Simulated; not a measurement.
# AlAs (F-43m): modes against uniaxial strain along [001], part 2 of 3

Wanted: the shifts of the zone-centre modes of AlAs (F-43m) with strain.

DFT PBE, scalar-relativistic, plane waves, PAW; PAW set soft_1.

So far. Step 3 (Tight relaxation): The forces vanish by symmetry and the pressure is 0.006 GPa, within the tolerances set. The cell now holds 23.49 Å³/atom.

### 4. Zone-centre response at rest

The modes at rest are the reference of the series, and the response to a field gives the dielectric tensor and the Born charges.

The input, input.yaml:

```yaml
crystal:
  lattice:
    - [0.0, 2.8640192811, 2.8640192811]
    - [2.8640192811, 0.0, 2.8640192811]
    - [2.8640192811, 2.8640192811, 0.0]
  atoms:
    - { symbol: Al, position: [0.0, 0.0, 0.0] }
    - { symbol: As, position: [0.75, 0.75, 0.75] }
kpoints:
  mp_grid: { grid: [12, 12, 12] }
hamiltonian:
  xc: pbe
  pseudopotentials: { kind: paw, paw: { folder: soft_1 } }
scf:
  occupations: { method: fixed }
output:
  eigenvalues: true
phonons:
  method: dfpt
  dielectric: true
  rigid_motions: translations
```

Command:

```console
> dft run input.yaml --threads 4 --pin off --max-ram 10240MiB --backend cpu --events-out ev --progress --plain --runs-dir out
```

Numbers of over 12 decimals in the logs are rounded to 6 here.

Log:

```text
[...]
Crystal: 2 atoms, lattice volume = 46.985 Å³
Basis set: ecut = 420 eV, 941 PW (Γ), exchange–correlation on 60×60×60 points (8 copies of the dense FFT grid, shifted against one another)
Bands: 13, of which v1, the nominal top of the filled ones, is band 9 counted from 1 (8 counted from 0)
Symmetry: 24 space group operations
k-points: 280 of 1728 (irreducible under 4 space group operations, time reversal used)
[...]
SCF iter   1: F=—  HF=-5394.743495 eV  |F-HF|=—  |Δ(HF+E_count)|=         —  Δρ=3.51e-2  dr2=6.55e-1  ethr=3.10e-3  ⟨swp⟩=4.6  Hψ=18702  notcnv=0  defer=458
[...]
SCF iter   8: F=-5394.624367 eV  HF=-5394.624367 eV  |F-HF|=2.64e-11  |Δ(HF+E_count)|=   1.77e-9  Δρ=2.06e-7  dr2=1.91e-11  ethr=1.00e-12  ⟨swp⟩=8.1  Hψ=22188  notcnv=0
SCF 1 converged in 8 iterations: F = -5394.624367 eV  dr2 = 1.91e-11
[...]
NSCF: frozen V_eff on 1 k-points
DFPT response loops at Γ: preconditioner auto → none (the input reference at scf.mixing.eps_inf says where Resta's filter doesn't serve); β = 0.50; Broyden in place of MSR1
── the response to a field inside a basis, on 12×12×12 k-points: an SCF that follows is theirs, and a resumed run solves both again ──
Bands: 10, of which v1, the nominal top of the filled ones, is band 9 counted from 1 (8 counted from 0)
k-points: 182 of 1728 (irreducible under 6 space group operations, time reversal used)
[...]
Eigensolver: Dense (182 Hₖ)
SCF iter   1: F=—  HF=-5394.622826 eV  |F-HF|=—  |Δ(HF+E_count)|=         —  Δρ=6.34e-5  dr2=7.28e-7  ethr=1.00e-1
[...]
SCF iter   3: F=-5394.622827 eV  HF=-5394.622827 eV  |F-HF|=1.38e-8  |Δ(HF+E_count)|=   3.44e-7  Δρ=7.86e-6  dr2=2.49e-8  ethr=1.38e-9
SCF 1 converged in 3 iterations: F = -5394.622827 eV  dr2 = 2.49e-8
[...]
WARN: field response: ε∞ stands inside a basis, on 12×12×12 points; the force constants stand on the 12×12×12 k-mesh, whose period is 13.29 times the interband length at k = (0.0000, 0.0000, 0.0000), direct gap 1.779 eV, under 14: take them and everything formed from them as unconverged, and compare with a denser kpoints.mp_grid
SCF converged after 8 iterations
Free energy (F): -5394.624367 eV
[...]
Internal energy: -5394.624367 eV  (E = F + TS)
E sigma→0 (E₀):  -5394.624367 eV
Fermi energy:    5.736436 eV
[...]
--- Band table (eV; the first three rows and the last of 280) ---
  k-point 0: bands = [... 5 lower, -5.9311, 5.7364, 5.7364, 5.7364, 7.5154, 9.9792, 9.9792, 9.9792]
  k-point 1: bands = [... 5 lower, -5.8658, 4.9472, 5.6632, 5.6632, 8.0703, 10.0787, 10.1115, 10.1115]
  k-point 2: bands = [... 5 lower, -5.6761, 3.6643, 5.4839, 5.4839, 8.3817, 10.4016, 10.4016, 10.7818]
  k-point 279: bands = [... 5 lower, -4.0550, 0.7545, 2.7011, 3.0400, 10.0528, 11.2024, 11.3213, 11.7629]
--- Phonons (Γ-DFPT): 2 representative perturbations + reference, on 280 of 1728 k-points (Σ response iterations 6) ---
  k mesh reduced under 4 symmetry operations, with k and −k counted as one. Each operation leaves every solved perturbation unchanged. A smaller set is not considered because the run solves the response to a homogeneous field
  ASR residual: 1.203e-4 → 0.000e0 eV/Å²; symmetrization residual: 1.665e-6 eV/Å²
  ASR residual per site (eV/Å²): 3.17e-5 1.20e-4
  Γ frequencies (cm⁻¹): 0.00 0.00 0.00 345.39 345.39 345.39
  ε∞ (high-frequency dielectric tensor):
        9.493670     0.000000     0.000000
        0.000000     9.493670     0.000000
        0.000000     0.000000     9.493670
  ε⁰ (static dielectric tensor: ions relaxed, cell fixed):
       11.562291     0.000000     0.000000
        0.000000    11.562291    -0.000000
        0.000000    -0.000000    11.562291
  ε⁰ − ε∞ (ionic part):
        2.068621    -0.000000     0.000000
       -0.000000     2.068621    -0.000000
        0.000000    -0.000000     2.068621
  softest optical mode at Γ: 345.39 cm⁻¹; the repairs (sum rule, projections) moved no ω² at Γ by more than (0.73 cm⁻¹)²
  Born effective charges Z* (e; rows j = field, columns β = displacement):
    site 0:
         2.16203   -0.00000   -0.00000
        -0.00000    2.16203    0.00000
         0.00000    0.00000    2.16203
    site 1:
        -2.16203    0.00000    0.00000
         0.00000   -2.16203   -0.00000
        -0.00000   -0.00000   -2.16203
  Z* charge neutrality: 1.321e-4 e pre-enforcement
  solved inside a basis spanned on kpoints, on 12×12×12 k-points, its susceptibility summed on 16×16×16: ε∞ is read to err by 2.8e-2, Z* by 1.6e-2 e (field_mesh: kpoints solves on kpoints); Z* is corrected for what the basis lacks
  optical modes at Γ without the LO–TO term, one row a degenerate level:
      ω (cm⁻¹)  modes    IR ((D/Å)²/amu)
        345.39      3            16.3088
  optical modes at Γ + LO–TO along q̂ = [1.0000, 0.0000, 0.0000]:
      ω (cm⁻¹)  modes    IR ((D/Å)²/amu)
        345.39      2            10.8725
        381.17      1             5.4363
  optical modes at Γ + LO–TO along q̂ = [0.0000, 1.0000, 0.0000]:
      ω (cm⁻¹)  modes    IR ((D/Å)²/amu)
        345.39      2            10.8725
        381.17      1             5.4363
  optical modes at Γ + LO–TO along q̂ = [0.0000, 0.0000, 1.0000]:
      ω (cm⁻¹)  modes    IR ((D/Å)²/amu)
        345.39      2            10.8725
        381.17      1             5.4363
```

The job ended after 32 s (4 threads of Arm Neoverse V2, shared host; peak memory 0.87 GiB).

Numbers from this step:

- sum-rule residual before enforcement: 1.20e-4 eV/Å²
- miss of the charge sum rule: 1.32e-4 e
- estimated error of the dielectric tensor: 0.02768
- estimated error of the Born charges: 0.01575 e
- point group: -43m
- highest optical mode at the zone centre (no LO-TO term): 345.4 cm⁻¹
- lowest optical zone-centre mode: 345.4 cm⁻¹
- mean high-frequency dielectric constant: 9.494
- largest Born charge (third of the trace): 2.162 e
- mean static dielectric constant: 11.56
- top of the zone-centre spectrum with the field: 381.2 cm⁻¹

Without the LO-TO term. Patterns of degenerate modes are one choice out of their space. Modes at Γ, with each element's share of the kinetic energy:

```tsv
mode	frequency (cm⁻¹)	symmetry	Al %	As %
1	0.0	acoustic	26	74
2	0.0	acoustic	26	74
3	0.0	acoustic	26	74
4	345.4	T2	74	26
5	345.4	T2	74	26
6	345.4	T2	74	26
```

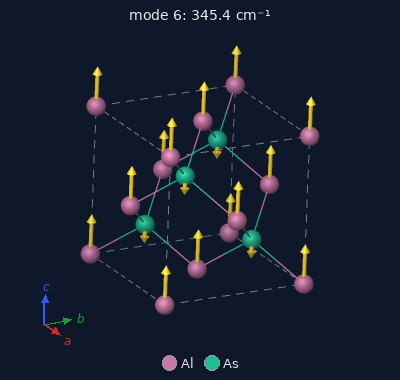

Displacement patterns of mode 6 at Γ; arrows are exaggerated. Bonds to atoms that aren't drawn are left out. Some periodic images of atoms are drawn too.

Optical modes at the zone centre, without and with the macroscopic field of the longitudinal modes; each column is sorted by frequency, so a row need not hold one and the same mode. Modes with and without the field, by row:

```tsv
rank among optical modes	no field (cm⁻¹)	q along (1, 0, 0) (cm⁻¹)
1	345.4	345.4
2	345.4	345.4
3	345.4	381.2
```

Born charge (rows field, columns displacement) (e), principal values of the symmetric part by kind of site:

```tsv
atom	atoms with these values	low	middle	high	mean
Al1	1	2.16	2.16	2.16	2.16
As2	1	-2.16	-2.16	-2.16	-2.16
```

In full for As2:

```
-2.16  0.00  0.00
 0.00 -2.16  0.00
 0.00  0.00 -2.16
```

High-frequency dielectric tensor:

```
9.49 0.00 0.00
0.00 9.49 0.00
0.00 0.00 9.49
```

Static dielectric tensor (ions relaxed, fixed cell):

```
11.56  0.00  0.00
 0.00 11.56  0.00
 0.00  0.00 11.56
```

Transverse modes. Infrared lines, with heights relative to the strongest:

```tsv
position (cm⁻¹)	label	relative intensity
345	T2	100
```

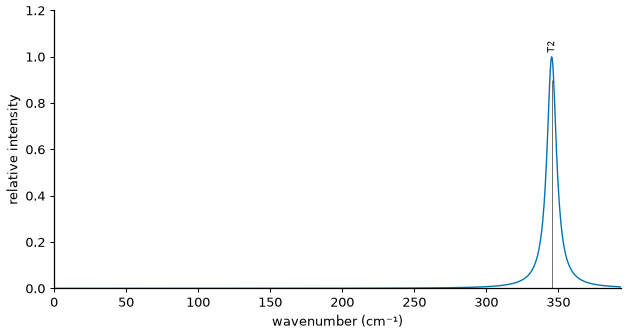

The infrared spectrum, broadened with Lorentzians of width 8 cm⁻¹; bars mark the lines.

Before it was imposed, the acoustic sum rule was missed by 1.2e-4 eV/Å² and the charge sum rule by 1.3e-4 e. Small misses are needed for a sound result but don't prove that mesh and cutoff are converged. The lowest optical mode is real, 345 cm⁻¹.

The log warns of the k mesh: “the force constants stand on the 12×12×12 k-mesh, whose period is 13.29 times the interband length at k = (0.0000, 0.0000, 0.0000), direct gap 1.779 eV, under 14: take them and everything formed from them as unconverged”. So the frequencies of this run count as unconverged too.

### 5. A member of the series: uniaxial strain of +4 % along [001]

The cell takes a uniaxial strain of +4 % along [001]. The strained length and the angles are held, while the rest of the cell and the atoms relax.

input.yaml, the sections that differ from step 4:

```yaml
crystal:
  lattice:
    - [0.0, 2.8379816859, 2.9785800523]
    - [2.8379816859, 0.0, 2.9785800523]
    - [2.8379816859, 2.8379816859, 0.0]
  atoms:
    - { symbol: Al, position: [0.0, 0.0, 0.0] }
    - { symbol: As, position: [0.75, 0.75, 0.75] }
  conventional_axes: [[-1, 1, 1], [1, -1, 1], [1, 1, -1]]
output:
  forces: true
  stress: true
  eigenvalues: true
relax:
  adjacent_minimum: "off"
  f_tol: 0.001
  max_steps: 60
  cell: { stress_tol: 0.01, fix: [c, angles] }
# kpoints, hamiltonian, scf: as in step 4
# phonons: removed
```

Log:

```text
[...]
Crystal: 2 atoms, lattice volume = 47.980 Å³
Basis set: ecut = 420 eV, 909 PW (Γ), exchange–correlation on 60×60×54 points (8 copies of the dense FFT grid, shifted against one another)
Bands: 13, of which v1, the nominal top of the filled ones, is band 9 counted from 1 (8 counted from 0)
Symmetry: 8 space group operations
[...]
k-points: 163 of 1728 (time reversal used)
[...]
k-point 162: bands = [... 5 lower, -4.2979, 0.1314, 3.7548, 3.7548, 7.2799, 8.1897, 15.5518, 15.5518]
--- Relaxed structure (3 steps of the walk, 3 accepted, 1 SCFs on fresh bases) ---
[...]
cell:  # Å, volume = 47.7059 Å³
    - [0, 2.829870, 2.9785800523]
    - [2.829870, 0, 2.9785800523]
    - [2.829870, 2.829870, 0]
  atoms:
    - { symbol: Al, position: [0, 0, 0] }
    - { symbol: As, position: [0.75, 0.75, 0.75] }
[key lines of the parts left out:]
SCF converged after 5 iterations
Free energy (F): -5394.606802 eV
Fermi energy:    5.673562 eV
P = ⅓ Tr σ = -1.0401 GPa (-10.401 kbar)
```

Run time: 10 s. Hardware: 4 threads; peak memory 0.45 GiB; 39 s of CPU time.

Step by step:

```tsv
step	energy less that of the first step (eV)	largest force component (eV/Å)	pressure (GPa)	volume (Å³)
1	0.0000	0.0000	-1.39	47.98
2	-0.0004	0.0000	-1.06	47.72
3	-0.0004	0.0000	-1.04	47.71
4*	-0.0004	0.0000	-1.04	47.71
```

Relaxation steps marked * repeat the geometry before them on a plane-wave basis chosen anew for their cell, so energy and pressure can jump there.

The run keeps the 8 symmetry operations that it works with, so distortions that break them were not tested.

```tsv
conventional cell, symmetrised	before	after	change
a (Å)	4.014	4.002	-0.3 %
b (Å)	4.014	4.002	-0.3 %
c (Å)	5.957	5.957	-0.0 %
volume (Å³/atom)	23.99	23.85	-0.6 %
```

Final coordinates:

```xyz
2
Lattice="0.0000 2.8299 2.9786 2.8299 0.0000 2.9786 2.8299 2.8299 0.0000" Properties=species:S:1:pos:R:3 pbc="T T T"
Al    0.0000    0.0000    0.0000
As    4.2448    4.2448    4.4679
```

This step gave:

- pressure: -1.040 GPa
- gap on the k-mesh: 1.363 eV
- volume per atom: 23.85 Å³

The forces vanish by symmetry.

The cell shrank by 0.6 % in volume.

### 6. Modes of this member: uniaxial strain of +4 % along [001]

The zone-centre modes follow for uniaxial strain of +4 % along [001], with the response to a field.

input.yaml, the sections that differ from step 5:

```yaml
crystal:
  lattice:
    - [0.0, 2.8298699496, 2.9785800523]
    - [2.8298699496, 0.0, 2.9785800523]
    - [2.8298699496, 2.8298699496, 0.0]
  atoms:
    - { symbol: Al, position: [0.0, 0.0, 0.0] }
    - { symbol: As, position: [0.75, 0.75, 0.75] }
output:
  eigenvalues: true
phonons:
  method: dfpt
  dielectric: true
  rigid_motions: translations
# kpoints, hamiltonian, scf: as in step 5
# relax: removed
```

Log:

```text
[...]
Crystal: 2 atoms, lattice volume = 47.706 Å³
Basis set: ecut = 420 eV, 909 PW (Γ), exchange–correlation on 60×60×60 points (8 copies of the dense FFT grid, shifted against one another)
Bands: 13, of which v1, the nominal top of the filled ones, is band 9 counted from 1 (8 counted from 0)
Symmetry: 8 space group operations
k-points: 868 of 1728 (irreducible under 1 space group operation, time reversal used)
[...]
SCF iter   1: F=—  HF=-5394.723029 eV  |F-HF|=—  |Δ(HF+E_count)|=         —  Δρ=3.45e-2  dr2=6.48e-1  ethr=3.10e-3  ⟨swp⟩=4.7  Hψ=58146  notcnv=0  defer=1588
[...]
SCF iter   8: F=-5394.606802 eV  HF=-5394.606802 eV  |F-HF|=2.55e-11  |Δ(HF+E_count)|=   1.90e-9  Δρ=2.17e-7  dr2=2.17e-11  ethr=1.00e-12  ⟨swp⟩=8.2  Hψ=69373  notcnv=0
SCF 1 converged in 8 iterations: F = -5394.606802 eV  dr2 = 2.17e-11
[...]
Bands: 10, of which v1, the nominal top of the filled ones, is band 9 counted from 1 (8 counted from 0)
k-points: 468 of 1728 (irreducible under 2 space group operations, time reversal used)
[...]
Eigensolver: Dense (468 Hₖ)
SCF iter   1: F=—  HF=-5394.605681 eV  |F-HF|=—  |Δ(HF+E_count)|=         —  Δρ=6.53e-5  dr2=7.40e-7  ethr=1.00e-1
[...]
SCF iter   3: F=-5394.605683 eV  HF=-5394.605683 eV  |F-HF|=1.17e-8  |Δ(HF+E_count)|=   4.03e-7  Δρ=8.26e-6  dr2=2.61e-8  ethr=1.41e-9
SCF 1 converged in 3 iterations: F = -5394.605683 eV  dr2 = 2.61e-8
[...]
SCF converged after 8 iterations
Free energy (F): -5394.606802 eV
[...]
Internal energy: -5394.606802 eV  (E = F + TS)
E sigma→0 (E₀):  -5394.606802 eV
Fermi energy:    5.673564 eV
[...]
--- Band table (eV; the first three rows and the last of 868) ---
  k-point 0: bands = [... 5 lower, -6.0018, 5.4076, 5.6736, 5.6736, 7.2218, 9.7815, 9.7815, 9.8672]
  k-point 1: bands = [... 5 lower, -5.9378, 4.7712, 5.4291, 5.6117, 7.7946, 9.8266, 9.9137, 10.0348]
  k-point 2: bands = [... 5 lower, -5.7517, 3.5144, 5.2148, 5.4603, 8.1294, 10.1576, 10.2244, 10.6179]
  k-point 867: bands = [... 5 lower, -4.6992, 0.2445, 4.5958, 5.0031, 7.4922, 10.1096, 10.4305, 13.2572]
[...]
k mesh reduced under 1 symmetry operation, with k and −k counted as one. Each operation leaves every solved perturbation unchanged. A smaller set is not considered because the run solves the response to a homogeneous field
  ASR residual: 1.275e-4 → 0.000e0 eV/Å²; symmetrization residual: 1.771e-6 eV/Å²
  ASR residual per site (eV/Å²): 2.91e-5 1.28e-4
  Γ frequencies (cm⁻¹): 0.00 0.00 0.00 337.02 337.02 340.23
  ε∞ (high-frequency dielectric tensor):
        9.586985    -0.000000     0.000000
       -0.000000     9.586985     0.000000
        0.000000     0.000000     9.880800
  ε⁰ (static dielectric tensor: ions relaxed, cell fixed):
       11.608208    -0.000000     0.000000
       -0.000000    11.608208     0.000000
        0.000000     0.000000    12.351464
  ε⁰ − ε∞ (ionic part):
        2.021222     0.000000     0.000000
        0.000000     2.021222    -0.000000
        0.000000    -0.000000     2.470664
[...]
Born effective charges Z* (e; rows j = field, columns β = displacement):
    site 0:
         2.10126    0.00000    0.00000
         0.00000    2.10126   -0.00000
         0.00000    0.00000    2.34530
    site 1:
        -2.10126   -0.00000   -0.00000
        -0.00000   -2.10126    0.00000
        -0.00000    0.00000   -2.34530
  Z* charge neutrality: 1.218e-3 e pre-enforcement
[...]
optical modes at Γ without the LO–TO term, one row a degenerate level:
      ω (cm⁻¹)  modes    IR ((D/Å)²/amu)
        337.02      2            10.2699
        340.23      1             6.3970
  optical modes at Γ + LO–TO along q̂ = [1.0000, 0.0000, 0.0000]:
      ω (cm⁻¹)  modes    IR ((D/Å)²/amu)
        337.02      1             5.1349
        340.23      1             6.3970
        370.85      1             5.1349
  optical modes at Γ + LO–TO along q̂ = [0.0000, 1.0000, 0.0000]:
      ω (cm⁻¹)  modes    IR ((D/Å)²/amu)
        337.02      1             5.1349
        340.23      1             6.3970
        370.85      1             5.1349
  optical modes at Γ + LO–TO along q̂ = [0.0000, 0.0000, 1.0000]:
      ω (cm⁻¹)  modes    IR ((D/Å)²/amu)
        337.02      2            10.2699
        380.40      1             6.3970
```

Run time: 2 min. Hardware: 4 threads; peak memory 2 GiB.

This step gave:

| Quantity | Value |
| --- | --- |
| sum-rule residual before enforcement | 1.28e-4 eV/Å² |
| miss of the charge sum rule | 0.001218 e |
| estimated error of the dielectric tensor | 0.03030 |
| estimated error of the Born charges | 0.01725 e |
| point group | -42m |
| highest optical mode at the zone centre (no LO-TO term) | 340.2 cm⁻¹ |
| lowest optical zone-centre mode | 337.0 cm⁻¹ |
| mean high-frequency dielectric constant | 9.685 |
| largest Born charge (third of the trace) | 2.183 e |
| mean static dielectric constant | 11.86 |
| top of the zone-centre spectrum with the field | 380.4 cm⁻¹ |

Without the LO-TO term. Patterns of degenerate modes are one choice out of their space. The modes at Γ (shares of kinetic energy by element, %):

```tsv
mode	frequency (cm⁻¹)	symmetry	Al %	As %
1	0.0	acoustic	26	74
2	0.0	acoustic	26	74
3	0.0	acoustic	26	74
4	337.0	E	74	26
5	337.0	E	74	26
6	340.2	B2	74	26
```

Transverse modes. Lines of the infrared spectrum (strongest = 100):

```tsv
position (cm⁻¹)	label	relative intensity
337	E	100
340	B2	62
```

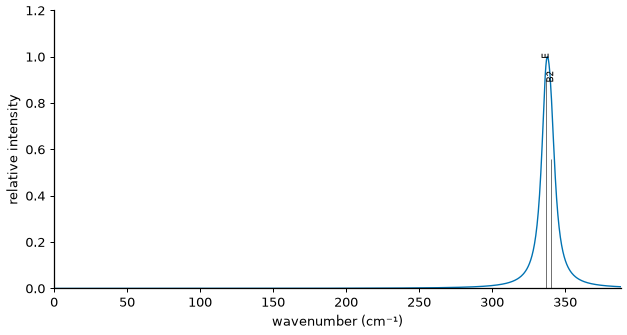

The infrared spectrum, broadened with Lorentzians of width 8 cm⁻¹; bars mark the lines.

Without the LO-TO term the lowest optical mode is real, 337 cm⁻¹, and the highest lies at 340.2 cm⁻¹.

The log warns of the k mesh: “the force constants stand on the 12×12×12 k-mesh, whose period is 12.42 times the interband length at k = (0.0000, 0.0000, 0.0000), direct gap 1.548 eV, under 14: take them and everything formed from them as unconverged”. So the frequencies of this run count as unconverged too.

### 7. A member of the series: uniaxial strain of -4 % along [001]

The cell takes a uniaxial strain of -4 % along [001]. The strained length and the angles are held, while the rest of the cell and the atoms relax.

input.yaml, the sections that differ from step 6:

```yaml
crystal:
  lattice:
    - [0.0, 2.8928655003, 2.7494585099]
    - [2.8928655003, 0.0, 2.7494585099]
    - [2.8928655003, 2.8928655003, 0.0]
  atoms:
    - { symbol: Al, position: [0.0, 0.0, 0.0] }
    - { symbol: As, position: [0.75, 0.75, 0.75] }
  conventional_axes: [[-1, 1, 1], [1, -1, 1], [1, 1, -1]]
output:
  forces: true
  stress: true
  eigenvalues: true
relax:
  adjacent_minimum: "off"
  f_tol: 0.001
  max_steps: 60
  cell: { stress_tol: 0.01, fix: [c, angles] }
# kpoints, hamiltonian, scf: as in step 6
# phonons: removed
```

Log:

```text
[...]
Crystal: 2 atoms, lattice volume = 46.019 Å³
Basis set: ecut = 420 eV, 925 PW (Γ), exchange–correlation on 54×54×60 points (8 copies of the dense FFT grid, shifted against one another)
Bands: 13, of which v1, the nominal top of the filled ones, is band 9 counted from 1 (8 counted from 0)
Symmetry: 8 space group operations
[...]
k-points: 163 of 1728 (time reversal used)
[...]
k-point 162: bands = [... 5 lower, -3.8603, 0.7717, 3.5357, 3.5357, 7.2068, 7.8541, 15.9744, 15.9744]
--- Relaxed structure (3 steps of the walk, 3 accepted, 1 SCFs on fresh bases) ---
[...]
cell:  # Å, volume = 46.3413 Å³
    - [0, 2.902989, 2.7494585099]
    - [2.902989, 0, 2.7494585099]
    - [2.902989, 2.902989, 0]
  atoms:
    - { symbol: Al, position: [0, 0, 0] }
    - { symbol: As, position: [0.750000, 0.750000, 0.750000] }
[key lines of the parts left out:]
SCF converged after 5 iterations
Free energy (F): -5394.608103 eV
Fermi energy:    6.045552 eV
P = ⅓ Tr σ = 0.8797 GPa (8.797 kbar)
```

It took 9.8 s on 4 threads; peak memory 0.44 GiB; 38 s of CPU time.

Relaxation path:

```tsv
step	energy less that of the first step (eV)	largest force component (eV/Å)	pressure (GPa)	volume (Å³)
1	0.0000	0.0000	1.39	46.02
2	-0.0005	0.0000	0.95	46.30
3	-0.0005	0.0000	0.88	46.34
4*	-0.0006	0.0000	0.88	46.34
```

Relaxation steps marked * repeat the geometry before them on a plane-wave basis chosen anew for their cell, so energy and pressure can jump there.

Forces are held to the 8 operations that the run works with; a distortion that breaks them can't arise in this run.

```tsv
conventional cell, symmetrised	before	after	change
a (Å)	4.091	4.105	+0.3 %
b (Å)	4.091	4.105	+0.3 %
c (Å)	5.499	5.499	+0.0 %
volume (Å³/atom)	23.01	23.17	+0.7 %
```

Final coordinates:

```xyz
2
Lattice="0.0000 2.9030 2.7495 2.9030 0.0000 2.7495 2.9030 2.9030 0.0000" Properties=species:S:1:pos:R:3 pbc="T T T"
Al    0.0000    0.0000    0.0000
As    4.3545    4.3545    4.1242
```

Numbers from this step:

```yaml
pressure: 0.8797 GPa
gap_on_the_k_mesh: 1.161 eV
volume_per_atom: 23.17 Å³
```

The forces vanish by symmetry.

(Part 2 of 3 ends here.)

[Logs are printed without paths, hosts, clocks, repeated set-up lines and the standing remarks that a program may print on its own settings, such as how far it seeks lower states.]

[Hosts, paths, dates, database ids (printed as entryN), source tags and the programs' standing remarks are cut or masked in the printed files.]
